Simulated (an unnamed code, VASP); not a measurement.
# Cross-check of MnO (Manganosite) between VASP and the unnamed code

One calculation is typed for both programs; each brings its own data sets and cutoff. How far apart do they land? The cell comes out of the VASP series on this material, whose earlier steps may have relaxed, scaled or displaced it; both programs get it as it stands.

Program: the unnamed code. Level of theory: plane waves, with VASP 6.6.1 beside it; single point at LDA, DFT+U and band structure at LDA, DFT+U. Results are calculated unless marked as measured.

**1. The structure**

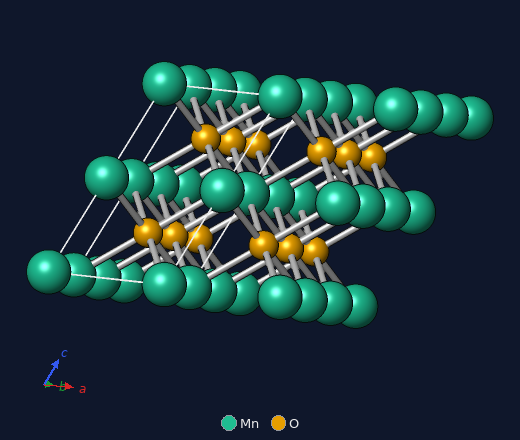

The starting structure, seen from a free direction (manganese teal, oxygen orange). 2×3×1 cells are drawn. Bonds to atoms that aren't drawn are left out. Some periodic images of atoms are drawn too.

**2. VASP: single point, LDA, DFT+U**

With cell and atoms fixed, the geometry can't cause a difference; cores, projectors, grids and the points listed under the comparison can.

Lines of VASP's logs that name or quote its potential files are left out.

File INCAR:

```
SYSTEM = MnO
PREC = Accurate
ENCUT = 520
EDIFF = 1E-06
NELM = 100
ISMEAR = 0
SIGMA = 0.05
LREAL = .FALSE.
ALGO = Normal
GGA = CA
NBANDS = 27
ISPIN = 2
MAGMOM = 4 -4 0 0
LDAU = .TRUE.
LDAUTYPE = 2
LDAUL = 2 -1
LDAUU = 5 0
LDAUJ = 0 0
LDAUPRINT = 1
LASPH = .TRUE.
LMAXMIX = 4
LORBIT = 11
LWAVE = .FALSE.
LCHARG = .FALSE.
KPAR = 4
ISIF = 2
```

File POSCAR:

```
MnO
1.0
    0.0000000000      2.2230000000      2.2230000000
    2.2230000000      0.0000000000      2.2230000000
    4.4460000000      4.4460000000      0.0000000000
Mn O
2 2
Direct
    0.0000000000      0.0000000000      0.0000000000
    0.0000000000      0.0000000000      0.5000000000
    0.5000000000      0.5000000000      0.2500000000
    0.5000000000      0.5000000000      0.7500000000
```

File KPOINTS:

```
Automatic mesh
0
Gamma
9 9 9
0 0 0
```

Potentials, in the order of the species: Mn_pv and O (LDA family, release 64).

Started as:

```bash
> mpirun -np 4 vasp_std
```

Numbers of over 12 decimals in the logs are rounded to 6 here.

Log:

```text
[banner, memory and clock lines left out]
running    4 mpi-ranks, on    1 nodes
 distrk:  each k-point on    1 cores,    4 groups
 distr:  one band on    1 cores,    1 groups

 POSCAR found type information on POSCAR MnO
 POSCAR found :  2 types and       4 ions
 LDA part: xc-table for (Slater(with rela. corr.)+CA(PZ))
 , standard interpolation
 POSCAR, INCAR and KPOINTS ok, starting setup
 FFT: planning ... GRIDC
 FFT: planning ... GRID_SOFT
 FFT: planning ... GRID
 WAVECAR not read
 entering main loop
       N       E                     dE             d eps       ncg     rms          rms(c)
DAV:   1     0.449188362079E+03    0.44919E+03   -0.21672E+04  9396   0.173E+03
DAV:   2     0.598982005145E+01   -0.44320E+03   -0.42424E+03  9412   0.488E+02
DAV:   3    -0.320530330497E+02   -0.38043E+02   -0.37387E+02  9939   0.151E+02
DAV:   4    -0.329033184124E+02   -0.85029E+00   -0.84628E+00 10157   0.237E+01
DAV:   5    -0.329133477871E+02   -0.10029E-01   -0.10026E-01  9960   0.278E+00    0.205E+01
DAV:   6    -0.317118921198E+02    0.12015E+01   -0.29979E+01 10197   0.525E+01    0.200E+01
DAV:   7    -0.327206862307E+02   -0.10088E+01   -0.34664E+00  9326   0.235E+01    0.116E+01
DAV:   8    -0.326513596511E+02    0.69327E-01   -0.80532E-01 10156   0.631E+00    0.884E+00
DAV:   9    -0.327066884084E+02   -0.55329E-01   -0.10480E-01  9639   0.343E+00    0.135E+00
DAV:  10    -0.326992766551E+02    0.74118E-02   -0.34400E-02 10918   0.167E+00    0.364E-01
DAV:  11    -0.327005083984E+02   -0.12317E-02   -0.65499E-03  9629   0.665E-01    0.152E-01
DAV:  12    -0.327006541069E+02   -0.14571E-03   -0.37169E-04  9978   0.275E-01    0.778E-02
DAV:  13    -0.327006265615E+02    0.27545E-04   -0.76036E-05  9784   0.107E-01    0.556E-02
DAV:  14    -0.327006304515E+02   -0.38900E-05   -0.42392E-06  8804   0.277E-02    0.256E-02
DAV:  15    -0.327006310819E+02   -0.63043E-06   -0.94840E-07  5147   0.129E-02
   1 F= -.32700631E+02 E0= -.32700631E+02  d E =-.170044E-19  mag=    -0.0000
```

From OUTCAR (step 2):

```text
ion  position               nearest neighbor table
   1  0.000  0.000  0.000-   4 2.22   3 2.22   4 2.22   3 2.22   4 2.22   3 2.22   2 3.14   2 3.14
                             2 3.14   2 3.14   2 3.14   2 3.14
   2  0.000  0.000  0.500-   3 2.22   3 2.22   4 2.22   3 2.22   4 2.22   4 2.22   1 3.14   1 3.14
                             1 3.14   1 3.14   1 3.14   1 3.14
   3  0.500  0.500  0.250-   1 2.22   1 2.22   2 2.22   1 2.22   2 2.22   2 2.22
   4  0.500  0.500  0.750-   2 2.22   1 2.22   2 2.22   1 2.22   2 2.22   1 2.22

  LATTYP: Found a trigonal (rhomboedric) cell.
 ALAT       =     5.4452156982
 COS(alpha) =     0.8333333333

 Subroutine GETGRP returns: Found 12 space group operations
 (whereof 12 operations were pure point group operations)

The static configuration has the point symmetry D_3d.

 Found     85 irreducible k-points:

   k-points           NKPTS =     85   k-points in BZ     NKDIM =     85   number of bands    NBANDS=     27

   dimension x,y,z NGX =    24 NGY =   24 NGZ =   48
   dimension x,y,z NGXF=    48 NGYF=   48 NGZF=   96

   ENCUT  =  520.0 eV  38.22 Ry    6.18 a.u.   5.85  5.85 11.69*2*pi/ulx,y,z

   NELECT =      38.0000    total number of electrons

 k-points in reciprocal lattice and weights: Automatic mesh
   0.00000000  0.00000000  0.00000000       0.001
   0.11111111  0.00000000  0.00000000       0.008
   0.22222222  0.00000000  0.00000000       0.008
   0.33333333  0.00000000  0.00000000       0.008
   0.44444444  0.00000000  0.00000000       0.008
   0.11111111  0.11111111  0.00000000       0.008
   0.22222222  0.11111111  0.00000000       0.016
   0.33333333  0.11111111  0.00000000       0.016
   0.44444444  0.11111111  0.00000000       0.016
[...]
0.0000 -0.0011 -0.0000  0.0011  0.0796

spin component  2

  0.9379 -0.0001 -0.0008 -0.0001 -0.0000
 -0.0001  0.9379 -0.0004  0.0001  0.0007
 -0.0008 -0.0004  0.9774 -0.0004 -0.0000
 -0.0001  0.0001 -0.0004  0.9379 -0.0007
 -0.0000  0.0007 -0.0000 -0.0007  0.9774

 occupancies and eigenvectors

  o =  0.0205  v =  0.5774 -0.5774 -0.0000 -0.5774  0.0000  0.0000  0.0000  0.0000  0.0000  0.0000      0.0000  0.0000  0.0000  0.0000  0.0000  0.0000  0.0000  0.0000  0.0000  0.0000
  o =  0.0208  v = -0.6651  0.0771  0.0220 -0.7423  0.0157  0.0000  0.0000  0.0000  0.0000  0.0000      0.0000  0.0000  0.0000  0.0000  0.0000  0.0000  0.0000  0.0000  0.0000  0.0000
  o =  0.0208  v =  0.4731  0.8125 -0.0157 -0.3395  0.0220  0.0000  0.0000  0.0000  0.0000  0.0000      0.0000  0.0000  0.0000  0.0000  0.0000  0.0000  0.0000  0.0000  0.0000  0.0000
  o =  0.0797  v =  0.0156 -0.0057  0.7068  0.0213  0.7068  0.0000  0.0000  0.0000  0.0000  0.0000      0.0000  0.0000  0.0000  0.0000  0.0000  0.0000  0.0000  0.0000  0.0000  0.0000
  o =  0.0797  v = -0.0156 -0.0213 -0.7068  0.0057  0.7068  0.0000  0.0000  0.0000  0.0000  0.0000      0.0000  0.0000  0.0000  0.0000  0.0000  0.0000  0.0000  0.0000  0.0000  0.0000
  o =  0.9378  v =  0.0000  0.0000  0.0000  0.0000  0.0000  0.7875  0.5796  0.0242  0.2079 -0.0066      0.0000  0.0000  0.0000  0.0000  0.0000  0.0000  0.0000  0.0000  0.0000  0.0000
  o =  0.9378  v =  0.0000  0.0000  0.0000  0.0000  0.0000 -0.2146  0.5747 -0.0066 -0.7893 -0.0242      0.0000  0.0000  0.0000  0.0000  0.0000  0.0000  0.0000  0.0000  0.0000  0.0000
  o =  0.9380  v =  0.0000  0.0000  0.0000  0.0000  0.0000 -0.5774  0.5774  0.0000  0.5774  0.0000      0.0000  0.0000  0.0000  0.0000  0.0000  0.0000  0.0000  0.0000  0.0000  0.0000
  o =  0.9774  v =  0.0000  0.0000  0.0000  0.0000  0.0000  0.0205  0.0102 -0.9997  0.0102 -0.0000      0.0000  0.0000  0.0000  0.0000  0.0000  0.0000  0.0000  0.0000  0.0000  0.0000
  o =  0.9774  v =  0.0000  0.0000  0.0000  0.0000  0.0000  0.0000  0.0178 -0.0000 -0.0178  0.9997      0.0000  0.0000  0.0000  0.0000  0.0000  0.0000  0.0000  0.0000  0.0000  0.0000

 average (electrostatic) potential at core
       1 -67.9825       2 -67.9825       3 -69.6339       4 -69.6339

 E-fermi :   5.8690

 spin component 1
 k-point     1 :       0.0000    0.0000    0.0000
  band No.  band energies     occupation
    ...
     15       3.9626      1.00000
     16       3.9626      1.00000
     17       3.9645      1.00000
     18       4.9823      1.00000
     19       4.9823      1.00000
     20       7.4186      0.00000
     21      10.4046      0.00000
     22      10.5427      0.00000
     23      10.5427      0.00000
     24      11.1801      0.00000
    ...

 k-point     2 :       0.1111    0.0000    0.0000
  band No.  band energies     occupation
    ...
     15       3.4146      1.00000
     16       3.7513      1.00000
     17       3.8351      1.00000
     18       5.1166      1.00000
     19       5.1500      1.00000
     20       8.2013      0.00000
     21      10.1964      0.00000
     22      10.5026      0.00000
     23      10.6505      0.00000
     24      11.2490      0.00000
    ...

 k-point     3 :       0.2222    0.0000    0.0000
  band No.  band energies     occupation
    ...
     15       2.9030      1.00000
     16       3.5383      1.00000
     17       3.6744      1.00000
     18       5.2892      1.00000
     19       5.3263      1.00000
     20       9.4679      0.00000
     21       9.9311      0.00000
     22      10.7433      0.00000
     23      10.9276      0.00000
     24      11.3692      0.00000
    ...

 k-point     4 :       0.3333    0.0000    0.0000
  band No.  band energies     occupation
    ...
     15       2.8700      1.00000
     16       3.4908      1.00000
     17       3.5071      1.00000
     18       5.3012      1.00000
     19       5.3472      1.00000
     20       9.5291      0.00000
     21      10.5841      0.00000
     22      11.2226      0.00000
     23      11.2617      0.00000
     24      11.6147      0.00000
    ...

 k-point     5 :       0.4444    0.0000    0.0000
  band No.  band energies     occupation
    ...
     15       2.8970      1.00000
     16       3.2083      1.00000
     17       3.4809      1.00000
     18       5.2059      1.00000
     19       5.3166      1.00000
     20       9.4744      0.00000
     21      11.0612      0.00000
     22      11.4403      0.00000
     23      11.5036      0.00000
     24      11.7831      0.00000
    ...

 k-point     6 :       0.1111    0.1111    0.0000
  band No.  band energies     occupation
    ...
     15       3.1151      1.00000
     16       3.9716      1.00000
     17       4.0363      1.00000
     18       4.9834      1.00000
     19       4.9902      1.00000
     20       8.4371      0.00000
     21      10.3293      0.00000
     22      10.3339      0.00000
     23      10.6286      0.00000
     24      11.2423      0.00000
    ...

  Total       -1.8448460     -1.8448460     -1.8448460     -0.2382705      0.2382705      0.2382705
  in kB      -67.2654922    -67.2654922    -67.2654922     -8.6876517      8.6876517      8.6876517
  external PRESSURE =     -67.2654922 kB  Pullay stress =       0.0000000 kB

  energy-cutoff  :      520.00
  volume of cell :       43.94
      direct lattice vectors                 reciprocal lattice vectors
     0.000000000  2.223000000  2.223000000    -0.224921278  0.224921278  0.224921278
     2.223000000  0.000000000  2.223000000     0.224921278 -0.224921278  0.224921278
     4.446000000  4.446000000  0.000000000     0.112460639  0.112460639 -0.112460639

 POSITION                                       TOTAL-FORCE (eV/Angst)
 -----------------------------------------------------------------------------------
      0.00000      0.00000      0.00000         0.000000      0.000000      0.000000
      2.22300      2.22300      0.00000        -0.000000      0.000000      0.000000
      2.22300      2.22300      2.22300         0.000000     -0.000000     -0.000000
      4.44600      4.44600      2.22300        -0.000000     -0.000000     -0.000000
 -----------------------------------------------------------------------------------
    total drift:                                0.000000      0.000000     -0.000000

  FREE ENERGIE OF THE ION-ELECTRON SYSTEM (eV)
  ---------------------------------------------------
  free  energy   TOTEN  =       -32.7006310819 eV

  energy  without entropy=      -32.7006310819  energy(sigma->0) =      -32.70063108

 total charge
# of ion       s       p       d       tot
------------------------------------------
    1        0.214   6.188   4.969  11.370
    2        0.214   6.188   4.969  11.370
    3        1.543   3.430   0.000   4.972
    4        1.543   3.430   0.000   4.972
--------------------------------------------------
tot          3.512  19.234   9.939  32.685

 magnetization (x)
# of ion       s       p       d       tot
------------------------------------------
    1        0.014   0.015   4.537   4.566
    2       -0.014  -0.015  -4.537  -4.566
    3        0.000   0.000   0.000   0.000
    4        0.000   0.000   0.000   0.000
--------------------------------------------------
tot          0.000   0.000   0.000   0.000

[... 1 further part left out ...]
```

The run ends at a pressure of -6.73 GPa.

[end of part 1 of 2]

[Lines on the potential files, build, host, timing and source positions are cut from VASP's logs without a mark.]

[Logs are printed without paths, hosts, clocks, repeated set-up lines and the standing remarks that a program may print on its own settings, such as how far it seeks lower states.]

[Hosts, paths, dates, database ids (printed as entryN), source tags and the programs' standing remarks are cut or masked in the printed files.]
